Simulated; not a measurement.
# Atoms in TeO₂

TeO₂, tetragonal, space group P4₁2₁2 (No. 92), a = 4.743 Å and c = 7.374 Å. The picture shows the structure after relaxing cell and atoms with LDA.

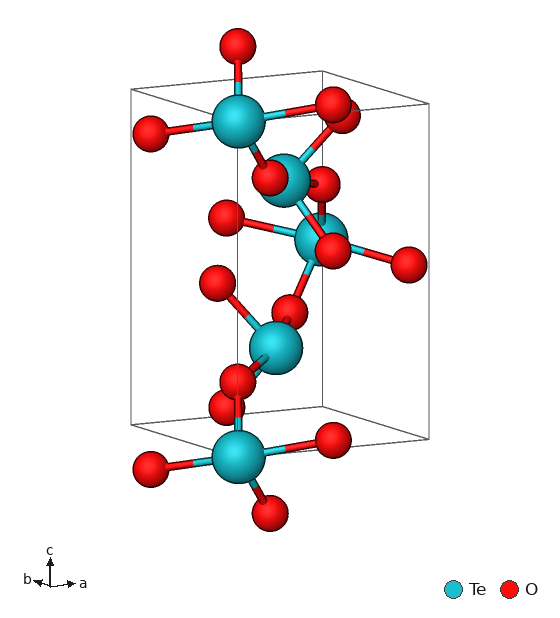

The frame is the conventional cell. Atoms beyond the cell are drawn where they complete the neighbours of those inside.

Around each Te lie four O, two at 1.91 Å and two at 2.11 Å. Each O is bound to two Te. Taken together, the bonds run through the whole crystal in three dimensions.

With 4 formula units in a cell of 165.9 Å³ the density is 6.39 g/cm³. The relaxed cell's volume is 5.7 % smaller than the measured one.

Run time: 30 s on 4 threads of Intel Xeon 6975P-C (Granite Rapids), shared host (cell relaxation, LDA, TeO2, 12 atoms, k-mesh 6×6×4, cutoff 420 eV).
